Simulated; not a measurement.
# CH₂Cl₂OSi: small, medium and large basis sets

Aim: see how fast density functionals converge with the basis set for CH₂Cl₂OSi.

The runs use an electronic-structure code, Gaussian basis; one geometry, several basis sets.

Levels to be run: PBE0-D4/def2-SVP; ωB97M-V/def2-SVP; PBE0-D4/def2-QZVPP; ωB97M-V/def2-QZVPP; the functionals' def2-TZVPP values are taken from earlier runs.

## (1) Structure used throughout

All runs share one geometry, relaxed beforehand with PBE0-D4 in a triple-zeta def2 set.

7 atoms, charge 0, spin multiplicity 1.

Atoms are counted from 1 here; the program's logs count them from 0.

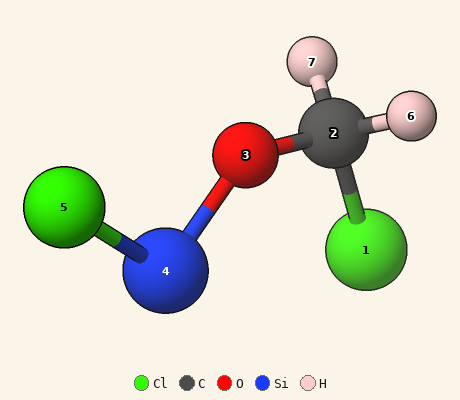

The structure; chlorine green, carbon dark grey, oxygen red, silicon blue, hydrogen pink; atoms are numbered from 1 in the order of the file.

## (2) PBE0-D4 in def2-SVP

File in.yaml:

```yaml
crystal:
  periodic: [false, false, false]
  atoms:
    - {symbol: Cl, position_ang: [-0.396667, -1.946301, 0.821731]}
    - {symbol: C, position_ang: [0.649045, -0.510839, 0.534922]}
    - {symbol: O, position_ang: [0.057238, 0.462704, -0.230492]}
    - {symbol: Si, position_ang: [-1.449678, 0.524264, -0.924546]}
    - {symbol: Cl, position_ang: [-1.231925, 2.405270, -1.805664]}
    - {symbol: H, position_ang: [0.891094, -0.116157, 1.521033]}
    - {symbol: H, position_ang: [1.542195, -0.886942, 0.037317]}
basis:
  gaussian: {orbitals: def2-SVP}
hamiltonian: {xc: pbe0, dispersion: d4}
output: {orbitals: {seedname: orbitals}}
```

On the command line:

```console
dft run in.yaml --threads 2 --pin off --events-out ev --progress --plain --max-ram 4352MiB
```

The log of the run:

```text
Functional definition: PBE0
  name "PBE0"
  cite "Adamo & Barone, J. Chem. Phys. 110, 6158 (1999) doi:10.1063/1.478522"
  cite "Perdew, Burke & Ernzerhof, Phys. Rev. Lett. 77, 3865 (1996) doi:10.1103/PhysRevLett.77.3865"
  parent pbe
  parameter a = 0.25
  parameter kappa = 0.804
  parameter beta = 0.06672455060314922
  exchange = (1 - a)*pbe_x(kappa = kappa, mu = beta*pi^2/3) + a*exact_x
  correlation = pbe_c(beta = beta)
867 factors; integrals over basis functions are off by at most 1.2e-3 eV
mean field evaluation 1: about -36009.8168 eV, gradient 4.0e1 eV
mean field evaluation 2: about -35999.6150 eV, gradient 8.2e1 eV
mean field evaluation 4: about -36012.9364 eV, gradient 3.2e0 eV
mean field evaluation 8: about -36013.1025 eV, gradient 3.5e-1 eV
mean field evaluation 16: about -36013.1028 eV, gradient 3.7e-5 eV
mean field -36013.10284005 eV, -1323.4571188139 hartree, gradient 3.8e-5 eV, S^2 0.000000; 0 other end points of the search recorded, 0 dependent functions left out
reference -36013.10286461 eV, -1323.4571197164 hartree; 32, 32 occupied and 60, 60 virtual orbitals, 867 factors
Total energy: -36013.27802280 eV, -1323.4635566613 hartree
```

Run time: 1.6 s. Hardware: 2 threads of Arm Neoverse V1, shared host.

## (3) ωB97M-V in def2-SVP

in.yaml, as its differences from that of step 2:

```diff
@@ -12,3 +12,3 @@
   gaussian: {orbitals: def2-SVP}
-hamiltonian: {xc: pbe0, dispersion: d4}
+hamiltonian: {xc: {name: wB97M-V}}
 output: {orbitals: {seedname: orbitals}}
```

The command is unchanged.

The log of the run:

```text
Functional definition: wB97M-V
  name "wB97M-V"
  cite "Mardirossian & Head-Gordon, J. Chem. Phys. 144, 214110 (2016) doi:10.1063/1.4952647"
  cite "Becke, J. Chem. Phys. 107, 8554 (1997) doi:10.1063/1.475007"
  cite "Vydrov & Van Voorhis, J. Chem. Phys. 133, 244103 (2010) doi:10.1063/1.3521275"
  # Of w^i u^j: cxij and so on, Table III.
  parameter omega = 0.3/bohr
  parameter cx = 0.15
  parameter cx01 = 1.007
  parameter cx10 = 0.259
  parameter css00 = 0.443
  parameter css04 = -1.437
  parameter css10 = -4.535
  parameter css20 = -3.390
  parameter css43 = 4.278
  parameter cos00 = 1.000
  parameter cos10 = 1.358
  parameter cos20 = 2.924
  parameter cos21 = -8.812
  parameter cos60 = -1.390
  parameter cos61 = 9.142
  parameter b = 6.0
  parameter c = 0.01
  gx(w, u) = 1 - cx + cx01*u + cx10*w
  gss(w, u) = css00 + css04*u^4 + css10*w + css20*w^2 + css43*w^4*u^3
  gos(w, u) = cos00 + cos10*w + (cos20 + cos21*u)*w^2 + (cos60 + cos61*u)*w^6
  exchange = spin_sum(e_x_unif_sr(omega)*gx(b97_w, b97_u_x)) + cx*exact_x_sr(omega) + exact_x_lr(omega)
  correlation = spin_sum(e_c_pw_mod_same_spin*gss(b97_w, b97_u_same))
      + integral(e_c_pw_mod_opposite_spin*gos(b97_w_opposite, b97_u_opposite)) + vv10(b, c)
867 factors; integrals over basis functions are off by at most 1.2e-3 eV
230 factors; integrals over basis functions are off by at most 7.5e-6 eV
mean field evaluation 1: about -36022.8268 eV, gradient 3.7e1 eV
mean field evaluation 2: about -36022.2168 eV, gradient 4.4e1 eV
mean field evaluation 4: about -36025.4695 eV, gradient 1.3e0 eV
mean field evaluation 8: about -36025.5661 eV, gradient 3.7e-2 eV
mean field evaluation 16: about -36025.5661 eV, gradient 1.8e-5 eV
mean field -36025.56606955 eV, -1323.9151340502 hartree, gradient 1.8e-5 eV, S^2 0.000000; 0 other end points of the search recorded, 0 dependent functions left out
reference -36025.56610412 eV, -1323.9151353206 hartree; 32, 32 occupied and 60, 60 virtual orbitals, 867 factors
Total energy: -36025.56610412 eV, -1323.9151353206 hartree
```

Wall time 7 s (2 threads of Arm Neoverse V1, shared host).

## (4) PBE0-D4 in def2-QZVPP

in.yaml, as its differences from that of step 3:

```diff
@@ -11,4 +11,4 @@
 basis:
-  gaussian: {orbitals: def2-SVP}
-hamiltonian: {xc: {name: wB97M-V}}
+  gaussian: {orbitals: "def2-QZVPP.json"}
+hamiltonian: {xc: pbe0, dispersion: d4}
 output: {orbitals: {seedname: orbitals}}
```

The command is unchanged.

The log of the run:

```text
Functional definition: PBE0
  name "PBE0"
  cite "Adamo & Barone, J. Chem. Phys. 110, 6158 (1999) doi:10.1063/1.478522"
  cite "Perdew, Burke & Ernzerhof, Phys. Rev. Lett. 77, 3865 (1996) doi:10.1103/PhysRevLett.77.3865"
  parent pbe
  parameter a = 0.25
  parameter kappa = 0.804
  parameter beta = 0.06672455060314922
  exchange = (1 - a)*pbe_x(kappa = kappa, mu = beta*pi^2/3) + a*exact_x
  correlation = pbe_c(beta = beta)
1582 factors; their error is unknown
mean field evaluation 1: about -36024.4648 eV, gradient 5.2e1 eV
mean field evaluation 2: about -36004.7508 eV, gradient 1.1e2 eV
mean field evaluation 4: about -36029.3973 eV, gradient 5.9e0 eV
mean field evaluation 8: about -36029.4974 eV, gradient 3.4e-1 eV
mean field evaluation 16: about -36029.4975 eV, gradient 5.0e-5 eV
mean field -36029.49745785 eV, -1324.0596099055 hartree, gradient 5.0e-5 eV, S^2 0.000000; 0 other end points of the search recorded, 0 dependent functions left out
reference -36029.49749105 eV, -1324.0596111254 hartree; 32, 32 occupied and 352, 352 virtual orbitals, 1582 factors
Total energy: -36029.67264924 eV, -1324.0660480703 hartree
```

It took 13 s on 2 threads of Arm Neoverse V1, shared host; peak memory 1.2 GiB.

## (5) ωB97M-V in def2-QZVPP

in.yaml, as its differences from that of step 4:

```diff
@@ -12,3 +12,3 @@
   gaussian: {orbitals: "def2-QZVPP.json"}
-hamiltonian: {xc: pbe0, dispersion: d4}
+hamiltonian: {xc: {name: wB97M-V}}
 output: {orbitals: {seedname: orbitals}}
```

The command is unchanged.

The log of the run:

```text
Functional definition: wB97M-V
  name "wB97M-V"
  cite "Mardirossian & Head-Gordon, J. Chem. Phys. 144, 214110 (2016) doi:10.1063/1.4952647"
  cite "Becke, J. Chem. Phys. 107, 8554 (1997) doi:10.1063/1.475007"
  cite "Vydrov & Van Voorhis, J. Chem. Phys. 133, 244103 (2010) doi:10.1063/1.3521275"
  # Of w^i u^j: cxij and so on, Table III.
  parameter omega = 0.3/bohr
  parameter cx = 0.15
  parameter cx01 = 1.007
  parameter cx10 = 0.259
  parameter css00 = 0.443
  parameter css04 = -1.437
  parameter css10 = -4.535
  parameter css20 = -3.390
  parameter css43 = 4.278
  parameter cos00 = 1.000
  parameter cos10 = 1.358
  parameter cos20 = 2.924
  parameter cos21 = -8.812
  parameter cos60 = -1.390
  parameter cos61 = 9.142
  parameter b = 6.0
  parameter c = 0.01
  gx(w, u) = 1 - cx + cx01*u + cx10*w
  gss(w, u) = css00 + css04*u^4 + css10*w + css20*w^2 + css43*w^4*u^3
  gos(w, u) = cos00 + cos10*w + (cos20 + cos21*u)*w^2 + (cos60 + cos61*u)*w^6
  exchange = spin_sum(e_x_unif_sr(omega)*gx(b97_w, b97_u_x)) + cx*exact_x_sr(omega) + exact_x_lr(omega)
  correlation = spin_sum(e_c_pw_mod_same_spin*gss(b97_w, b97_u_same))
      + integral(e_c_pw_mod_opposite_spin*gos(b97_w_opposite, b97_u_opposite)) + vv10(b, c)
1530 factors; their error is unknown
277 factors; integrals over basis functions are off by at most 6.3e-5 eV
mean field evaluation 1: about -36038.2909 eV, gradient 4.5e1 eV
mean field evaluation 2: about -36036.5268 eV, gradient 5.8e1 eV
mean field evaluation 4: about -36041.8728 eV, gradient 1.9e0 eV
mean field evaluation 8: about -36041.8901 eV, gradient 3.6e-2 eV
mean field evaluation 16: about -36041.9043 eV, gradient 6.7e-5 eV
mean field -36041.90425081 eV, -1324.5155511370 hartree, gradient 1.1e-5 eV, S^2 0.000000; 0 other end points of the search recorded, 0 dependent functions left out
reference -36041.90430257 eV, -1324.5155530393 hartree; 32, 32 occupied and 352, 352 virtual orbitals, 1530 factors
Total energy: -36041.90430257 eV, -1324.5155530393 hartree
```

Run time: 29 s. Hardware: 2 threads of Arm Neoverse V1, shared host; peak memory 1.4 GiB.

## (6) Functionals by basis

The def2-TZVPP values come from earlier runs at the same geometry.

| functional | basis | functions | energy (eV) | from the largest (eV) | HOMO (eV) | LUMO (eV) |
| --- | --- | --- | --- | --- | --- | --- |
| PBE0-D4 | def2-SVP | 92 | -36013.2780 | 16.395 | -7.28 | -2.00 |
| PBE0-D4 | def2-TZVPP | 216 | -36028.4928 | 1.180 | -7.39 | -2.12 |
| PBE0-D4 | def2-QZVPP | 384 | -36029.6726 | 0.000 | -7.43 | -2.17 |
| ωB97M-V | def2-SVP | 92 | -36025.5661 | 16.338 | -9.32 | 0.11 |
| ωB97M-V | def2-TZVPP | 216 | -36040.7791 | 1.125 | -9.47 | -0.10 |
| ωB97M-V | def2-QZVPP | 384 | -36041.9043 | 0.000 | -9.52 | -0.21 |

## (7) What came out

```
                                       quantity           value
PBE0-D4: double and triple zeta above quadruple  16.39, 1.18 eV
ωB97M-V: double and triple zeta above quadruple  16.34, 1.13 eV
```

What this shows: For PBE0-D4 the step from double to triple zeta gains 15.21 eV and the next only 1.18 eV. Total energies overstate the basis error of differences, where much of it tends to cancel.

For PBE0-D4 the largest set took about 8 times as long as the smallest (13 s against 1.6 s).
